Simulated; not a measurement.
# V_K (+1) in a 54-atom cell of KBr (Fm-3m), part 2 of 2

One charge state (+1) of a vacancy in KBr (Fm-3m), run in a cell of 54 host atoms with 1 K taken out.

Plane-wave PAW DFT, PBEsol; relaxation and single points of a defect supercell at fixed charge in a uniform background.

So far: Starting point; Relaxation, PBEsol.

### Step 2. Relaxation, PBEsol (continued)

Level of this step: plane-wave PAW DFT, PBEsol; relaxation of all atoms of a defect supercell at fixed charge in a uniform background; PAW set soft_1.

Step by step:

```tsv
step	energy less that of the first step (eV)	largest force component (eV/Å)
1	0.0000	0.1351
2	-0.1022	0.0805
3	-0.1383	0.0111
4	-0.1383	0.0111
```

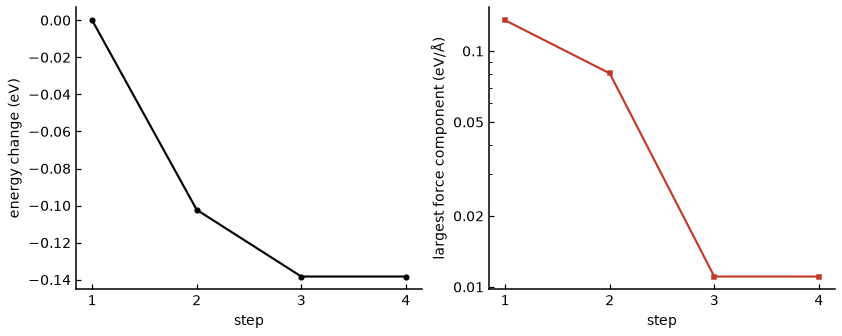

Energy and largest force along the relaxation.

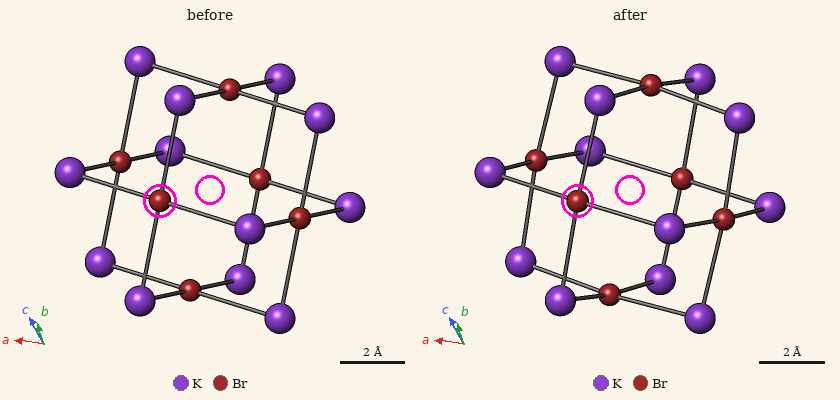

Before and after: the atoms that start within 5 Å of the centre. Br50, which moves most, is ringed if it is among them. A ring with no atom in it marks the empty centre.

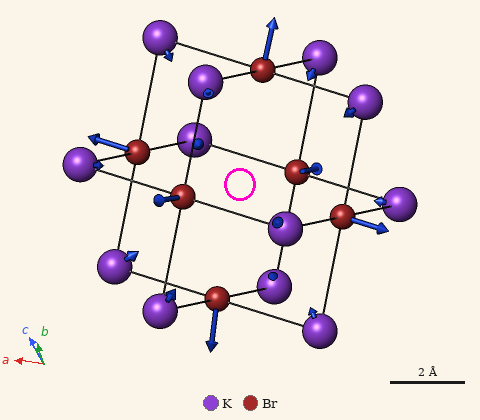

Displacements in the relaxation from the typed sites near the centre, exaggerated, the mean shift taken out; the longest in the cell stands for 0.13 Å. A ring marks the centre wherever it is empty.

The atoms that moved most (Å, from the sites as typed, ahead of the random displacement, the mean shift of all atoms taken out):

```tsv
atom	dx	dy	dz	length
Br50	0.002	0.005	0.128	0.128
Br46	0.001	0.127	0.003	0.127
Br44	-0.123	-0.006	-0.007	0.123
Br34	0.121	-0.001	-0.004	0.121
Br32	0.000	-0.118	0.000	0.118
Br28	-0.003	0.002	-0.117	0.117
K9	0.033	-0.034	-0.002	0.047
K13	0.031	0.000	-0.035	0.047
```

The largest force component ends at 0.0111 eV/Å, within the tolerance of 0.02 eV/Å. The energy fell by 0.14 eV, counted from the randomly displaced start.

Neighbours of the ideal centre at the end:

```tsv
atom	distance (Å)
Br34	3.390
Br28	3.392
Br32	3.394
Br46	3.402
Br50	3.402
Br44	3.403
K37	4.587
K21	4.587
K9	4.588
K35	4.588
K13	4.588
K47	4.589
K39	4.591
K52	4.591
K33	4.597
K15	4.601
```

### Step 3. Single point on the relaxed structure

The relaxed structure is kept and the sampling changed to a 2×2×2 shifted mesh. This run also reports how far each state near the gap is spread, and the spin density at the nuclei.

The sampling is now a 2×2×2 shifted mesh.

File qp1_M2.point/input.yaml:

```yaml
crystal:
  checkpoint: "../qp1_M2.relax.run"
  host: checkpoint
total_charge: 1
basis:
  ecutwfc: 420
  xc_grid: 2
hamiltonian:
  xc: pbesol
  pseudopotentials: { kind: paw, paw: { folder: soft_1 }, xc_functional: pbe }
kpoints:
  mp_grid: { grid: [2, 2, 2], shift: [0.5, 0.5, 0.5] }
magnetization:
  spin_polarized: true
  initial_magnetization: 2
  spin_locking: { lock_magnetization: hard }
scf:
  occupations: { method: fermi_dirac, width: 0.01 }
  max_iter: 80
output:
  forces: true
  eigenvalues: true
  charged_corrections:
    epsilon: 2.62
    static_epsilon: 5.31
    defect_position: [0.666667, 0.666667, 0.333333]
  eigenstates: { localisation: true }
  populations: true
  efg: {}
checkpoint:
  read: "../qp1_M2.relax.run"
  write: "../qp1_M2.point.run"
  compress: false
  write_wavefunctions: false
  write_every: 100000
```

The run is started by

```console
$ dft run input.yaml --threads 8 --pin off --max-ram 15073MiB --backend cpu --events-out ev --progress --plain --runs-dir out
```

Numbers of over 12 decimals in the logs are rounded to 6 here.

The program printed:

```text
[...]
crystal.checkpoint: the structure is that of <dir>, a `relax` run, at its step 4: its result, under pbesol at a charge of 1 e; 53 atoms read, 0 with a starting moment; crystal.structure_sha256 for this input is
[...]
Crystal: 53 atoms, lattice volume = 1896.768 Å³
Basis set: ecut = 420 eV, 37117 PW (Γ), exchange–correlation on 192×192×192 points (8 copies of the dense FFT grid, shifted against one another)
Bands: 265, of which v1, the nominal top of the filled ones, is band 211 counted from 1 (210 counted from 0)
Symmetry: 1 space group operations
[...]
k-points: 4 of 8 (time reversal used)
[...]
Starting moments: Σ|m| = 2 μB on 53 of 53 sites; this step starts from the density that it was given
[...]
SCF iter   1: F=—  HF=-113391.924848 eV  |F-HF|=—  |Δ(HF+E_count)|=         —  Δρ=1.53e-3 (↑3.95e-5 ↓1.53e-3)  dr2=1.00e-1  dr2_m=1.04e-2  M=2.000 μB ∫|m|=2.050 μB  β_m=0.30  ethr=2.39e-5  ⟨swp⟩=13.4  Hψ=17366  notcnv=0  defer=23
[...]
spin=Collinear: Kerker preconditioning applied to the charge; magnetization (m = ρ↑ − ρ↓) channel mixes plain (no charge-response kernel on spin).
SCF iter   2: F=—  HF=-113391.919887 eV  |F-HF|=—  |Δ(HF+E_count)|=   4.96e-3  Δρ=8.66e-4 (↑7.14e-5 ↓8.66e-4)  dr2=2.94e-2  dr2_m=3.30e-3  M=2.000 μB ∫|m|=2.045 μB  β_m=0.47  ethr=2.38e-5  ⟨swp⟩=1.0  Hψ=2440  notcnv=0  defer=19
[...]
SCF iter  17: F=-113391.916687 eV  HF=-113391.916687 eV  |F-HF|=1.85e-9  |Δ(HF+E_count)|=   1.56e-9  Δρ=2.17e-7 (↑8.91e-8 ↓2.17e-7)  dr2=4.17e-9  dr2_m=2.19e-10  M=2.000 μB ∫|m|=2.042 μB  ethr=8.87e-12  ⟨swp⟩=2.0  Hψ=3843  notcnv=0
SCF 1 converged in 17 iterations: F = -113391.916687 eV  dr2 = 4.17e-9
[...]
SCF converged after 17 iterations
Stability checked in part: among states of this total moment the steps that led to this state did not find it unstable. No probe was made; neither looks for a lower state of another moment (fixed_total_moment; see scf.lower_state_search)
Magnetization: 2.0000 μB (212.0000 up, 210.0000 down)
Absolute magnetization: 2.0307 μB (∫|ρ↑−ρ↓|, with the PAW one-centre terms)
[...]
Per-site moments (μB) at R_I (Å): [(0.00160217, 1.314224), (0.051623, 1.351385), (0.00015209, 1.347872), [... 50 left out ...]
Free energy (F): -113391.916687 eV
[...]
Internal energy: -113391.899935 eV  (E = F + TS)
E sigma→0 (E₀):  -113391.908311 eV
Entropy (-TS):   -0.016752 eV (-0.316 meV/atom)
Fermi energy:    0.885260 (↑ 3.223829, ↓ 0.882683) eV
[...]
--- Forces (eV/Å), atoms counted from 1 ---
  atom   1  K     -0.00813062    -0.00737341     0.01279873
  atom   2  Br    -0.00294947    -0.00096251    -0.00327285
  [... 6 atoms left out ...]
  atom   9  K     -0.00806183     0.00624362    -0.00034286
  [... 11 atoms left out ...]
  atom  21  K      0.00750839    -0.00615060    -0.00278023
  [... 6 atoms left out ...]
  atom  28  Br     0.00033413    -0.00310704    -0.00024069
  [... 3 atoms left out ...]
  atom  32  Br    -0.00170075     0.00083177    -0.00112840
  [... 1 atom left out ...]
  atom  34  Br    -0.00164803     0.00281874     0.00653452
  atom  35  K      0.00528330     0.00106266    -0.00425217
  [... 1 atom left out ...]
  atom  37  K     -0.00281829    -0.00902998     0.00477350
  [... 6 atoms left out ...]
  atom  44  Br     0.00185752     0.00075575     0.00165245
  [... 1 atom left out ...]
  atom  46  Br     0.00345763    -0.00334152     0.00293558
  [... 3 atoms left out ...]
  atom  50  Br     0.00134987     0.00206380    -0.00474841
  [... 3 atoms left out ...]
  max |Σ_I F_I| component: 3.72e-6 eV/Å
--- PAW observables at the nuclei: V_zz in 10²¹ V/m², potentials from the cell's mean, atoms counted from 1 ---
  [... 16 lines on atoms farther from the defect left out ...]
  atom   9  K  V_zz =    -0.098241   η = 0.6808   by run symmetry: allowed
            electrostatic potential = -2062.694076 V   contact ρ = 34984.645058 e/Å³   contact ρ_s (e/Å³): all electrons -0.014172, valence -0.013690
  [... 22 lines on atoms farther from the defect left out ...]
  atom  21  K  V_zz =    -0.086072   η = 0.7110   by run symmetry: allowed
[...]
atom  28  Br V_zz =    +6.460591   η = 0.0678   by run symmetry: allowed
[...]
atom  32  Br V_zz =    +6.402851   η = 0.0673   by run symmetry: allowed
[...]
atom  34  Br V_zz =    +6.424721   η = 0.0678   by run symmetry: allowed
[...]
atom  35  K  V_zz =    -0.092736   η = 0.5372   by run symmetry: allowed
[...]
atom  37  K  V_zz =    -0.091419   η = 0.8123   by run symmetry: allowed
[...]
atom  44  Br V_zz =    +6.384925   η = 0.0662   by run symmetry: allowed
[...]
atom  46  Br V_zz =    +6.316646   η = 0.0681   by run symmetry: allowed
[...]
atom  50  Br V_zz =    +6.345674   η = 0.0657   by run symmetry: allowed
[...]
--- Charged-cell corrections in eV (Makov–Payne, q = +1.000 e, ε = 2.620 of the electrons, 5.310 with the ions) ---
[...]
E_corr1          = +0.641193  (monopole, q²α_M/2εL)
  F Makov-Payne    = n/a  (the rows are of the electrons' constant alone; dft place-levels tells what screens the charge)
[...]
--- Band table (eV; the first three rows and the last of 8) ---
[...]
[... further k-points left out ...]
--- Löwdin populations: 53 sites ---
  site symbol       q [e]    m [muB]
     0      K      8.2815    -0.0006
     1     Br      7.6169     0.0594
  [... 6 atoms left out ...]
     8      K      8.2743    -0.0009
  [... 11 atoms left out ...]
    20      K      8.2744    -0.0009
  [... 6 atoms left out ...]
    27     Br      7.5516     0.1626
  [... 3 atoms left out ...]
    31     Br      7.5523     0.1616
  [... 1 atom left out ...]
    33     Br      7.5523     0.1617
    34      K      8.2745    -0.0010
  [... 1 atom left out ...]
    36      K      8.2743    -0.0009
  [... 6 atoms left out ...]
    43     Br      7.5525     0.1614
  [... 1 atom left out ...]
    45     Br      7.5532     0.1604
  [... 3 atoms left out ...]
    49     Br      7.5529     0.1609
  [... 3 atoms left out ...]
  spilling = 0.003272 (of n_electrons = 422.000000)
```

The job ended after 3.5 min (8 threads of Arm Neoverse V2, shared host; peak memory 12 GiB; 28 min of CPU time).

In the SCF lines HF is the Harris–Foulkes energy and dr2 the Hartree energy of the density residual, in eV; the loop may stop once dr2 is under the threshold and the program's other checks hold. Hψ counts applications of the Hamiltonian.

Under PBEsol at a 2×2×2 shifted mesh the largest force component on this structure is 0.01 eV/Å.

States next to the filling edge at the first k-point, on the run's own zero (eigenstates.tsv). The participation number counts the atoms that a state is spread over, of 53; bands count from 0.

```tsv
spin	band	energy (eV)	occupation	participation	largest share on	share
down	204	0.749	1.00	24.3	Br40	0.06
down	205	0.774	1.00	17.4	Br46	0.12
down	206	0.774	1.00	17.3	Br50	0.13
down	207	0.854	0.95	24.8	Br44	0.06
down	208	0.866	0.84	9.1	Br32	0.20
down	209	0.866	0.84	9.1	Br28	0.16
down	210	0.938	0.00	25.8	Br32	0.06
down	211	0.938	0.00	25.8	Br28	0.06
down	212	5.574	0.00	52.7	K3	0.02
down	213	6.655	0.00	52.5	K25	0.02
down	214	7.030	0.00	49.8	Br6	0.03
up	206	0.699	1.00	21.8	Br30	0.09
up	207	0.735	1.00	19.3	Br50	0.11
up	208	0.736	1.00	19.2	Br46	0.11
up	209	0.796	1.00	29.5	Br30	0.04
up	210	0.875	1.00	29.2	Br26	0.04
up	211	0.875	1.00	29.2	Br26	0.04
up	212	5.566	0.00	52.7	K3	0.02
up	213	6.644	0.00	52.6	K25	0.02
up	214	7.023	0.00	49.8	Br6	0.03
up	215	7.024	0.00	49.8	K3	0.03
up	216	7.042	0.00	49.3	K25	0.03
```

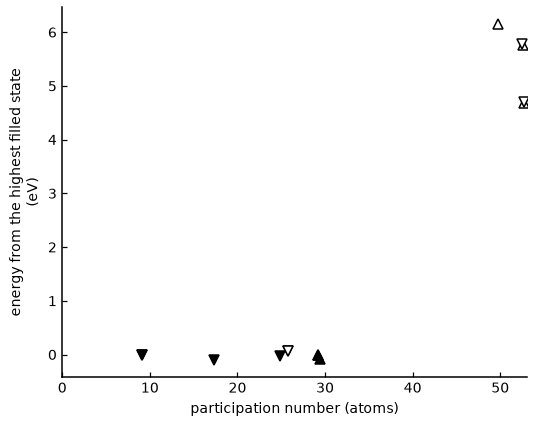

States next to the filling edge at the first k-point: energy against spread. Filled marks are occupied, open marks empty; triangles up and down are the spins.

Valence electrons by atom (Löwdin), nearest atoms first, with the excess over far atoms of the same element, which can also hold differences between inequivalent host sites (the log counts sites from 0):

```tsv
atom	distance from the centre (Å)	electrons	excess
Br34	3.39	7.552	-0.066
Br28	3.39	7.552	-0.067
Br32	3.39	7.552	-0.066
Br46	3.40	7.553	-0.065
Br50	3.40	7.553	-0.065
Br44	3.40	7.552	-0.066
K37	4.59	8.274	-0.005
K21	4.59	8.274	-0.005
```

The largest moments in the atoms' spheres: Br28 0.14, Br34 0.13, Br32 0.13, Br44 0.13, Br50 0.13, Br46 0.13 μB.

Isotropic hyperfine couplings from the contact spin densities (Fermi contact term with core polarisation, no dipolar part), the largest:

```tsv
atom	isotope	distance from the centre (Å)	contact spin density (e/Å³)	A (MHz)
Br28	79Br	3.39	-0.0751	-6.3
Br34	79Br	3.39	-0.0748	-6.2
Br44	79Br	3.40	-0.0747	-6.2
Br32	79Br	3.39	-0.0747	-6.2
Br50	79Br	3.40	-0.0747	-6.2
Br46	79Br	3.40	-0.0743	-6.2
Br18	79Br	7.32	-0.0270	-2.2
Br4	79Br	7.32	-0.0267	-2.2
Br24	79Br	7.32	-0.0265	-2.2
Br42	79Br	7.32	-0.0265	-2.2
```

From the caveats of place-levels on the PBEsol run of this state at a 2×2×2 shifted mesh, each cut to its opening words:

- charge +1 (2 μB): it parts from the run at its places by a charge that spreads by about 4.4 Å along one vector (2 Å or more is wide), by its potential at epsilon 2.62, taken for [...]
- charge +1 (2 μB): its alignment with the host at atomic sites is doubtful: the cell is too small to show whether the defect's potential has decayed: take a larger one

### Step 4. Outcome

| Quantity | Value |
| --- | --- |
| charge | +1 |
| total moment | 2.00 μB, locked in the input |
| energy gained in the first finished relaxation of this state as set up | 0.14 eV, from the randomly displaced start |
| largest displacement from the ideal sites | 0.13 Å |
| atoms nearest to the centre | Br 3.39, Br 3.39, Br 3.39, Br 3.40, Br 3.40, Br 3.40 Å |
| states at the filling edge | filled in part |
| largest moment in an atom's sphere | 0.14 μB on Br28; 5 others come within a tenth of that |

**Reading.** At charge +1 the cell relaxes by 0.14 eV from its start (a figure that depends in part on that start) in its first finished relaxation; after the last one (PBEsol) atoms stand up to 0.13 Å from the ideal sites. place-levels (PBEsol) holds charge +1 at 0 μB (lowest) and 2 μB (0.01 eV over the lowest), and puts (+1/0) at 0.00 eV (with band filling) above the valence top, with a gap of 4.34 eV. The energy fell by 0.138 eV from the randomly displaced start; against the sites as typed, Br50 ends farthest off, by 0.13 Å, once the mean shift is taken out. Under PBEsol at a 2×2×2 shifted mesh, some levels at the filling edge are filled in part, under a smearing of 0.01 eV. Under PBEsol the spin or a carrier reads as spread out; as far as it is, those hyperfine couplings shrink as the cell grows and aren't those of a centre alone. Limits: PBEsol makes the gap too small and tends to spread out bound carriers.

[Logs are printed without paths, hosts, clocks, repeated set-up lines and the standing remarks that a program may print on its own settings, such as how far it seeks lower states.]

[Hosts, paths, dates, database ids (printed as entryN), source tags and the programs' standing remarks are cut or masked in the printed files.]

[A defect's name tells the site on which it was built; relaxed atoms can leave that site.]

[For some hosts the program warned that the k-mesh of the response run may be too coarse for force constants and the static dielectric constant; such warnings are not shown here.]
